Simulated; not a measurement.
# Grüneisen parameters and expansion of NaH (Fm-3m)

Which modes of NaH drive its thermal expansion?

Method: DFT PBEsol, scalar-relativistic, plane waves, PAW.

### Step 1. The structure

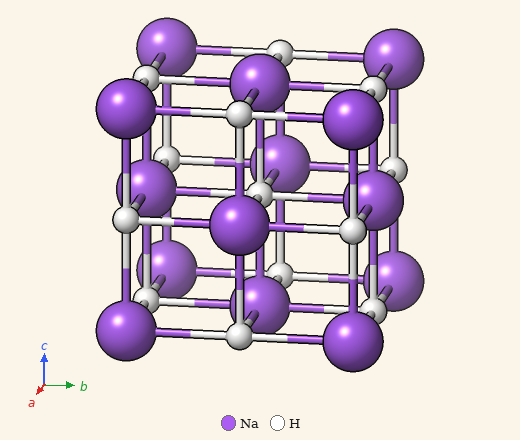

The starting structure, seen slightly off an axis (sodium purple, hydrogen white). This picture shows the conventional cell, with its axes. Some periodic images of atoms are drawn too.

### Step 2. A first coarse run

Before spending time, one coarse run tells the gap and the pressure of the starting cell.

Input file input.yaml:

```yaml
crystal:
  lattice:
    - [0.0, 2.44, 2.44]
    - [2.44, 0.0, 2.44]
    - [2.44, 2.44, 0.0]
  atoms:
    - { symbol: Na, position: [0.0, 0.0, 0.0] }
    - { symbol: H, position: [0.5, 0.5, 0.5] }
kpoints:
  mp_grid: { grid: [6, 6, 6] }
hamiltonian:
  xc: pbesol
scf:
  occupations: { method: gaussian, width: 0.1 }
output:
  forces: true
  stress: true
  eigenvalues: true
```

On the command line:

```sh
$ dft run input.yaml --threads 2 --pin off --max-ram 5120MiB --backend cpu --events-out ev --progress --plain --runs-dir out
```

Numbers of over 12 decimals in the logs are rounded to 6 here.

The log of the run:

```text
Engine: dft, aarch64-unknown-linux-gnu
Pseudopotentials: kind: paw
Pseudopotential: Na, paw, valence charge 9, recommended cutoff 420 eV (normal), Na.paw
Pseudopotential: H, paw, valence charge 1, recommended cutoff 420 eV (normal), H.paw
Functional definition: PBEsol
  exchange = pbesol_x
  correlation = pbesol_c
Crystal: 2 atoms, lattice volume = 29.054 Å³
Basis set: ecut = 420 eV, 537 PW (Γ), exchange–correlation on 48×48×48 points (8 copies of the dense FFT grid, shifted against one another)
Bands: 9, of which v1, the nominal top of the filled ones, is band 5 counted from 1 (4 counted from 0)
Symmetry: 48 space group operations
Space group: Fm-3m (ITA 225), of the structure as read, at distance tolerance 3.1e-5 Å
k-points: 16 of 216
Non-local potential: Na, projectors of the file, l = 0: 3, l = 1: 2, l = 2: 1
Non-local potential: H, projectors of the file, l = 0: 2, l = 1: 1
PAW form: soft (Blöchl's): semilocal exchange-correlation on the pseudo side does not see the compensation charge
PAW frozen core: Na, regenerated for the run's functional, and the local potential with it (the file was generated under x = pbe(κ = 0.804, μ = 0.219515), c = pbe(β = 0.066725))
PAW one-centre angular grid: Na, 110 points (default); XC on 64 Gauss nodes
PAW one-centre angular grid: H, 110 points (default); XC on 64 Gauss nodes
Initial density: superposition of atomic densities (neutral atoms: chi_scale 0, normalization atom), corrected by the library's trained network
Initial wavefunctions: pseudopotential atomic-orbital guess
Functional: x = pbesol(κ = 0.804, μ = 0.123457), c = pbesol(β = 0.046)
SCF iter   1: F=—  HF=-1491.908816 eV  |F-HF|=—  |Δ(HF+E_count)|=         —  Δρ=6.36e-3  dr2=1.02e-2  ethr=1.77e-3  ⟨swp⟩=5.0  Hψ=909  notcnv=0
preconditioner: auto → none  [insulator: Δε(μ)=3.469 eV  Ē_g=10.743 eV  σ=0.100 eV  W_gap=1.00  n_scr=8 (ndim 8)  ℏωp=9.7 eV  f_vac=0.000  D(μ)=0.00/eV (n_scr^D=0)  ε∞_Penn≈1.8]
SCF iter   2: F=—  HF=-1491.904907 eV  |F-HF|=—  |Δ(HF+E_count)|=   3.91e-3  Δρ=1.79e-3  dr2=8.42e-4  ethr=1.02e-4  ⟨swp⟩=1.0  Hψ=272  notcnv=0
SCF iter   3: F=—  HF=-1491.904638 eV  |F-HF|=—  |Δ(HF+E_count)|=   2.69e-4  Δρ=7.65e-5  dr2=1.06e-6  ethr=8.42e-6  ⟨swp⟩=1.9  Hψ=158  notcnv=0
SCF iter   4: F=—  HF=-1491.904634 eV  |F-HF|=—  |Δ(HF+E_count)|=   3.58e-6  Δρ=2.18e-5  dr2=7.31e-8  ethr=1.06e-8  ⟨swp⟩=2.0  Hψ=164  notcnv=0
iter 5 did not close the SCF: its close was put off for the readings that it lacked (scf_convergence_deferred on its scf_iter line)
SCF iter   5: F=-1491.904634 eV  HF=-1491.904634 eV  |F-HF|=8.72e-10  |Δ(HF+E_count)|=   2.76e-7  Δρ=4.15e-6  dr2=3.70e-9  ethr=7.31e-10  ⟨swp⟩=3.0  Hψ=224  notcnv=0
SCF iter   6: F=-1491.904634 eV  HF=-1491.904634 eV  |F-HF|=1.80e-11  |Δ(HF+E_count)|=  1.59e-11  Δρ=4.25e-7  dr2=1.32e-11  ethr=3.70e-11  ⟨swp⟩=1.3  Hψ=433  notcnv=0
SCF 1 converged in 6 iterations: F = -1491.904634 eV  dr2 = 1.32e-11
  greatest PAW one-centre occupation: 0.999 electrons in one spin orbital (limit 2), on the Na atom at site 0 (counted from 0), in its partial waves of l = 0
SCF converged after 6 iterations
Free energy (F): -1491.904634 eV
Harris-Foulkes:  -1491.904634 eV  (|F-HF|=1.80e-11)
Internal energy: -1491.904634 eV  (E = F + TS)
E sigma→0 (E₀):  -1491.904634 eV
Fermi energy:    2.437936 eV
--- Per-component energies (eV) ---
  E_band       = -227.850578
  E_kinetic    = 133.529190
  E_local      = -1338.196064  (includes V_loc(G=0)·N_el)
  E_nonlocal   = 117.198069
  E_hartree    = 479.959249
  E_xc         = -47.033685
  E_vxc        = -60.903954  (∫ρ·V_xc dr)
  E_paw        = -253.795696  (= ΣΔE_a)
  E_vpaw       = -39.395188  (= ΣTr[D̂ρ^β])
  E_aug_tail   = -0.001164  (compensation charges beyond the density's cutoff)
  E_ewald      = -583.619228
  E_core_change = 0.054694  (= ΣΔE_core)
  E_smearing   = -0.000000  (= −TS)
  E_closure    = 0.000000  (closes the sum)
  Σ components = -1491.904634   (vs F -1491.904634, Δ=0.00e0)
--- Forces (eV/Å), atoms counted from 1 ---
  atom   1  Na    -0.00000000     0.00000000     0.00000000
  atom   2  H      0.00000000    -0.00000000     0.00000000
  max |Σ_I F_I| component: 1.26e-30 eV/Å
--- Stress (GPa, compression-positive) ---
       -1.185671       0.000000       0.000000
        0.000000      -1.185671       0.000000
        0.000000      -0.000000      -1.185671
  P = ⅓ Tr σ = -1.1857 GPa (-11.857 kbar)
--- Band table (eV; the first three rows and the last of 16) ---
  k-point 0: bands = ["-49.3119", "-21.3595", "-21.3595", "-21.3595", "-2.9311", "10.8628", "15.8587", "15.8587", "15.8587"]
  k-point 1: bands = ["-49.3104", "-21.3815", "-21.3622", "-21.3622", "-2.4663", "9.3151", "12.6536", "14.7950", "14.7950"]
  k-point 2: bands = ["-49.3074", "-21.4250", "-21.3674", "-21.3674", "-1.2178", "6.0487", "11.4240", "13.9908", "13.9908"]
  k-point 15: bands = ["-49.3039", "-21.4253", "-21.4012", "-21.3905", "0.6525", "5.6621", "7.5108", "9.0996", "15.2261"]
```

The job ended after 0.35 s (2 threads of Arm Neoverse V1, shared host; peak memory 0.24 GiB; 0.55 s of CPU time).

The column dr2 measures how far the density is from self-consistency, as an energy; F and HF (Harris–Foulkes) agree once it is small.

A gap read on the k-mesh alone can miss the band edges.

This step gave:

```yaml
pressure: -1.186 GPa
gap_on_the_k_mesh: 3.568 eV
volume_per_atom: 14.53 Å³
```

The start is under -1.2 GPa at this level and looks like an insulator or semiconductor on this mesh.

### Step 3. Relaxation

Phonons are second derivatives about a minimum, so cell and atoms are relaxed first, inside the symmetry of the start.

input.yaml, the sections that differ from step 2:

```yaml
kpoints:
  mp_grid: { grid: [8, 8, 8] }
scf:
  occupations: { method: gaussian, width: 0.02 }
output:
  forces: true
  stress: true
  eigenvalues: true
  write_density: true
  write_potential: true
  elf: true
  volumetric_format: npy
relax:
  adjacent_minimum: "off"
  f_tol: 0.005
  max_steps: 80
  cell: { stress_tol: 0.05 }
# crystal, hamiltonian: as in step 2
```

The log of the run:

```text
[...]
Crystal: 2 atoms, lattice volume = 29.054 Å³
Basis set: ecut = 420 eV, 537 PW (Γ), exchange–correlation on 48×48×48 points (8 copies of the dense FFT grid, shifted against one another)
Bands: 9, of which v1, the nominal top of the filled ones, is band 5 counted from 1 (4 counted from 0)
Symmetry: 48 space group operations
[...]
k-points: 29 of 512
[...]
SCF iter   1: F=—  HF=-1491.908769 eV  |F-HF|=—  |Δ(HF+E_count)|=         —  Δρ=6.35e-3  dr2=1.02e-2  ethr=1.77e-3  ⟨swp⟩=5.9  Hψ=1743  notcnv=0
[...]
SCF iter   6: F=-1491.904580 eV  HF=-1491.904580 eV  |F-HF|=3.05e-11  |Δ(HF+E_count)|=  9.55e-10  Δρ=4.61e-7  dr2=1.69e-11  ethr=3.01e-11  ⟨swp⟩=4.0  Hψ=1124  notcnv=0
SCF 1 converged in 6 iterations: F = -1491.904580 eV  dr2 = 1.69e-11
[...]
relax step   1: F+E_penalty+E_count = -1491.90458029 eV  Δ(F+E_penalty+E_count) = +0.000e0 eV  max|allowed force component| = 5.444e-31 eV/Å  Δτ_max = 0.0000 Å  P = -1.186 GPa  Ω = 29.054 Å³  (6 SCF iters, accepted)
Crystal: 2 atoms, lattice volume = 27.773 Å³
[...]
iter 1 solved again at ethr=1.92e-5 eV; its pass at ethr=3.10e-3 eV (dr2=1.92e-3 eV) is discarded
[...]
SCF iter   4: F=-1491.910799 eV  HF=-1491.910799 eV  |F-HF|=1.18e-7  |Δ(HF+E_count)|=   1.07e-6  Δρ=2.94e-5  dr2=1.16e-7  ethr=2.00e-9  ⟨swp⟩=9.5  Hψ=1786  notcnv=0
SCF 2 converged in 4 iterations: F = -1491.910799 eV  dr2 = 1.16e-7
relax step   2: F+E_penalty+E_count = -1491.91079926 eV  Δ(F+E_penalty+E_count) = -6.219e-3 eV  max|allowed force component| = 3.081e-31 eV/Å  Δτ_max = 0.0000 Å  P = -0.218 GPa  Ω = 27.773 Å³  energy of the carried Pulay correction = +4.689e-4 eV  (4 SCF iters, dr2 threshold 2.00e-7 eV, accepted)
Crystal: 2 atoms, lattice volume = 27.499 Å³
[...]
SCF iter   4: F=-1491.911075 eV  HF=-1491.911075 eV  |F-HF|=1.02e-8  |Δ(HF+E_count)|=   7.25e-8  Δρ=9.60e-6  dr2=1.18e-8  ethr=1.19e-9  ⟨swp⟩=7.3  Hψ=1213  notcnv=0
SCF 3 converged in 4 iterations: F = -1491.911075 eV  dr2 = 1.18e-8
relax step   3: F+E_penalty+E_count = -1491.91107536 eV  Δ(F+E_penalty+E_count) = -2.761e-4 eV  max|allowed force component| = 1.676e-30 eV/Å  Δτ_max = 0.0000 Å  P = +0.017 GPa  Ω = 27.499 Å³  energy of the carried Pulay correction = +5.718e-4 eV  (4 SCF iters, dr2 threshold 1.19e-7 eV, accepted)
[...]
SCF iter   4: F=-1491.910587 eV  HF=-1491.910587 eV  |F-HF|=4.14e-11  |Δ(HF+E_count)|=   7.40e-9  Δρ=3.30e-7  dr2=8.86e-12  ethr=1.00e-12  ⟨swp⟩=3.9  Hψ=1103  notcnv=0
SCF 4 converged in 4 iterations: F = -1491.910587 eV  dr2 = 8.86e-12
relax step   4: F+E_penalty+E_count = -1491.91058748 eV  Δ(F+E_penalty+E_count) = +4.879e-4 eV  max|allowed force component| = 1.685e-30 eV/Å  Δτ_max = 0.0000 Å  P = +0.005 GPa  Ω = 27.499 Å³  stress off target by 5.40e-3 GPa  SCF on the basis re-selected at this cell (its energy is not comparable with the rows above)  (4 SCF iters)
basis re-selected at this cell: Δ(F+E_penalty+E_count) = +4.879e-4 eV, ΔP = -0.011 GPa vs the last step (what re-selecting the basis moved, of the pressure what is left beyond the Pulay correction that the steps carried, after the strain that the cell walked since its last selection, with what the two solves' SCF thresholds leave and, on support functions, any second-order correction that the steps lacked; it is no m [...]
SCF converged after 4 iterations
Free energy (F): -1491.910587 eV
[...]
Internal energy: -1491.910587 eV  (E = F + TS)
E sigma→0 (E₀):  -1491.910587 eV
Fermi energy:    2.781183 eV
[...]
--- Stress (GPa, compression-positive) ---
        0.005400       0.000000       0.000000
        0.000000       0.005400       0.000000
        0.000000       0.000000       0.005400
  P = ⅓ Tr σ = 0.0054 GPa (0.054 kbar)
--- Band table (eV; the first three rows and the last of 29) ---
[...]
--- Relaxed structure (3 steps of the walk, 3 accepted, 1 SCFs on fresh bases) ---
  F+E_penalty+E_count = -1491.91058748 eV   max|allowed force component| = 1.685e-30 eV/Å   (the final SCF, on the basis selected at the relaxed cell)
  cell:  # Å, volume = 27.4993 Å³
    - [0, 2.395689, 2.395689]
    - [2.395689, 0, 2.395689]
    - [2.395689, 2.395689, 0]
  atoms:
    - { symbol: Na, position: [0, 0, 0] }
    - { symbol: H, position: [0.500000, 0.500000, 0.500000] }
```

The job ended after 1.6 s (2 threads; peak memory 0.27 GiB; 2.9 s of CPU time).

The steps of the relaxation:

```csv
step,energy less that of the first step (eV),largest force component (eV/Å),pressure (GPa),volume (Å³)
1,0.0000,0.0000,-1.19,29.05
2,-0.0062,0.0000,-0.22,27.77
3,-0.0065,0.0000,0.02,27.50
4*,-0.0060,0.0000,0.01,27.50
```

Relaxation steps marked * repeat the geometry before them on a plane-wave basis chosen anew for their cell, so energy and pressure can jump there.

Forces are held to the 48 operations that the run works with; a distortion that breaks them can't arise in this run.

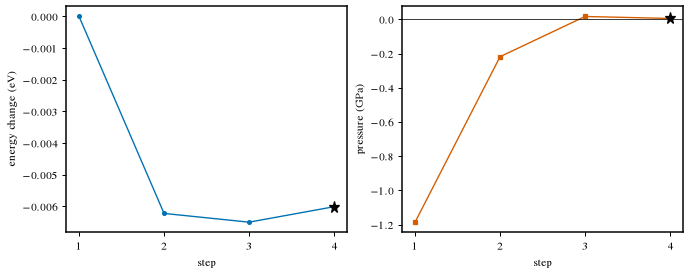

Energy and pressure along the relaxation. Stars mark steps on a basis chosen anew.

```csv
"conventional cell, symmetrised",before,after,change
a (Å),4.880,4.791,-1.8 %
b (Å),4.880,4.791,-1.8 %
c (Å),4.880,4.791,-1.8 %
volume (Å³/atom),14.53,13.75,-5.3 %
```

The relaxed structure:

```xyz
2
Lattice="0.0000 2.3957 2.3957 2.3957 0.0000 2.3957 2.3957 2.3957 0.0000" Properties=species:S:1:pos:R:3 pbc="T T T"
Na    0.0000    0.0000    0.0000
H     2.3957    2.3957    2.3957
```

Numbers from this step:

```
pressure          : 0.005400 GPa
gap on the k-mesh : 3.607 eV
volume per atom   : 13.75 Å³
```

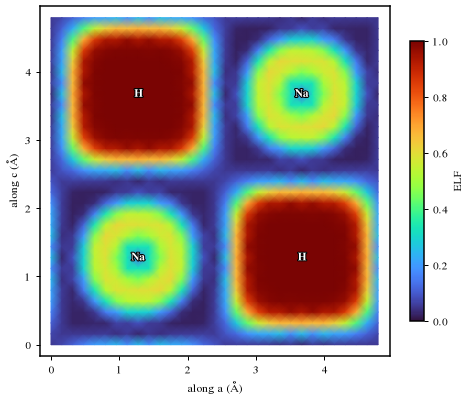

ELF in the ac plane of the conventional cell at fractional y = 0.000, with atoms of Na and H within 0.2 Å of it. It is the smooth field of the valence electrons, not physical close to the nuclei. The map starts off the cell's origin, so that atoms lie inside it.

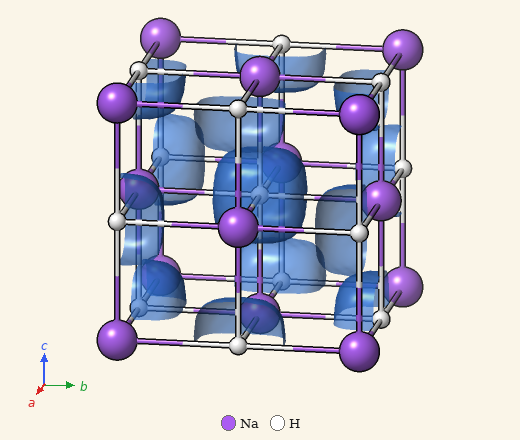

Surface of ELF = 0.85.

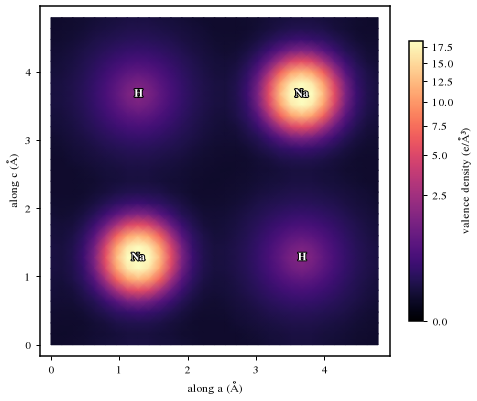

Valence density in the ac plane of the conventional cell at fractional y = 0.000, with atoms of Na and H within 0.2 Å of it. It is the smooth field of the valence electrons, not physical close to the nuclei. The map starts off the cell's origin, so that atoms lie inside it. The colour scale is stretched toward low values.

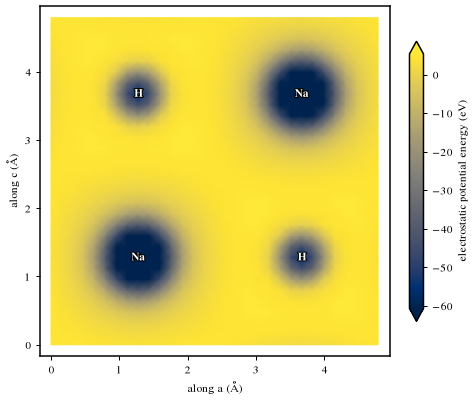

Electrostatic potential energy in the ac plane of the conventional cell at fractional y = 0.000, with atoms of Na and H within 0.2 Å of it. With pseudopotentials it is smooth inside the atoms' cores, unlike the true potential. The map starts off the cell's origin, so that atoms lie inside it.

The relaxation ends with a pressure of 0.01 GPa.

### Step 4. Relaxing to small residual forces and stress

The relaxation is repeated with tighter thresholds on force and stress, since phonons are sensitive to what is left; a change of mesh or smearing in the input moves the cell too.

Input file input.yaml:

```yaml
crystal:
  lattice:
    - [0.0, 2.3956887567, 2.3956887567]
    - [2.3956887567, 0.0, 2.3956887567]
    - [2.3956887567, 2.3956887567, 0.0]
  atoms:
    - { symbol: Na, position: [0.0, 0.0, 0.0] }
    - { symbol: H, position: [0.5, 0.5, 0.5] }
kpoints:
  mp_grid: { grid: [8, 8, 8] }
hamiltonian:
  xc: pbesol
scf:
  occupations: { method: fixed }
output:
  forces: true
  stress: true
  eigenvalues: true
relax:
  adjacent_minimum: "off"
  f_tol: 0.001
  max_steps: 60
  cell: { stress_tol: 0.01 }
```

The log of the run:

```text
[...]
Crystal: 2 atoms, lattice volume = 27.499 Å³
Basis set: ecut = 420 eV, 537 PW (Γ), exchange–correlation on 48×48×48 points (8 copies of the dense FFT grid, shifted against one another)
Bands: 9, of which v1, the nominal top of the filled ones, is band 5 counted from 1 (4 counted from 0)
Symmetry: 48 space group operations
[...]
k-points: 29 of 512
[...]
P = ⅓ Tr σ = 0.0054 GPa (0.054 kbar)
--- Band table (eV; the first three rows and the last of 29) ---
[...]
--- Relaxed structure (1 steps of the walk, 1 accepted, 1 SCFs on fresh bases) ---
[...]
cell:  # Å, volume = 27.4993 Å³
    - [0.0, 2.3956887567, 2.3956887567]
    - [2.3956887567, 0.0, 2.3956887567]
    - [2.3956887567, 2.3956887567, 0.0]
  atoms:
    - { symbol: Na, position: [0.0, 0.0, 0.0] }
    - { symbol: H, position: [0.5, 0.5, 0.5] }
[key lines of the parts left out:]
SCF converged after 4 iterations
Free energy (F): -1491.910587 eV
Fermi energy:    0.977834 eV
```

Elapsed: 0.86 s, on 2 threads; peak memory 0.26 GiB.

Little changed from the start: no atom moved by 0.005 Å and no cell edge by 0.1 %.

Numbers from this step:

```
pressure : 0.005401 GPa
```

The residual pressure is 0.0054 GPa, small enough for phonons.

[end of part 1 of 3]

[Logs are printed without paths, hosts, clocks, repeated set-up lines and the standing remarks that a program may print on its own settings, such as how far it seeks lower states.]

[Hosts, paths, dates, database ids (printed as entryN), source tags and the programs' standing remarks are cut or masked in the printed files.]

[A step with changed settings may run another functional than the one named; its input shows which.]

[Of the runs on displaced cells, only some may be shown.]
